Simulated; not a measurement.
## Electronic structure of TbCd in real space

```yaml
crystal:
  lattice:
    - [3.80723, 0.00000, 0.00000]
    - [0.00000, 3.80723, 0.00000]
    - [0.00000, 0.00000, 3.80723]
  atoms:
    - { symbol: Tb, position: [0.00000, 0.00000, 0.00000] }
    - { symbol: Cd, position: [0.50000, 0.50000, 0.50000] }
```

Space group Pm-3m; the SCF solution may not be the lowest one; no Hubbard U on the f states and no spin–orbit coupling; the program warned that a lower state may break the symmetry and an open shell was started evenly filled; spin-polarised.

These are results of an electronic-structure code Kohn-Sham DFT of a periodic cell, PBE, built-in PAW, not measurements.

In a PAW calculation such maps are meaningful between the atoms, not at the nuclei.

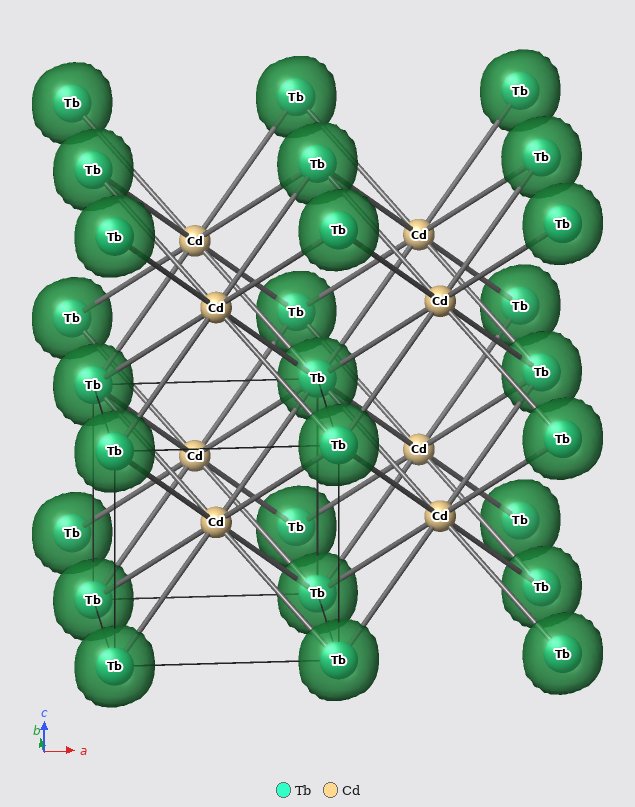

Figure 1. Isosurface of the spin density at +0.8 e/Å³ (green), seen at an oblique angle. Sticks mark near contacts.

**Describe the spin distribution.**

The spin density sits on Tb: +5.8 μB in one cell of 2 atoms: parallel moments, as they must be, since the calculation's own cell holds one magnetic site. The cell of the calculation (2 atoms) carries 5.9 μB of net spin moment.

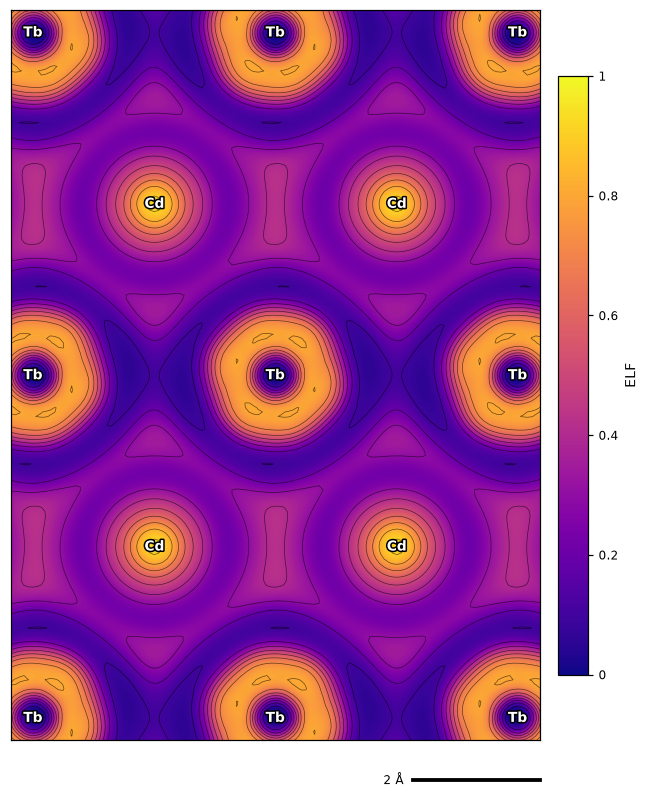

Figure 2. Electron localisation function on the (110) plane of the conventional cell.

**Describe what can be read from this map.**

- The plane passes through Tb and Cd nuclei.
- Tb–Cd (3.30 Å): the ELF is about 0.20 at the midpoint; no shared electron pair shows on this line.
- The features right at Tb and Cd lie inside the PAW spheres, where the map follows smoothed inner orbitals and isn't to be read closely.

Time and hardware: the PBE single point behind this (2 atoms in its input) took 81 s of wall time on 2 threads of Arm Neoverse V1, with a peak memory of 0.57 GiB. Launch command: `dft run input.yaml --threads 2 --pin off --max-ram 5120MiB --backend cpu --events-out ev --progress --plain --runs-dir out`. The host was shared, and the program was a development build.
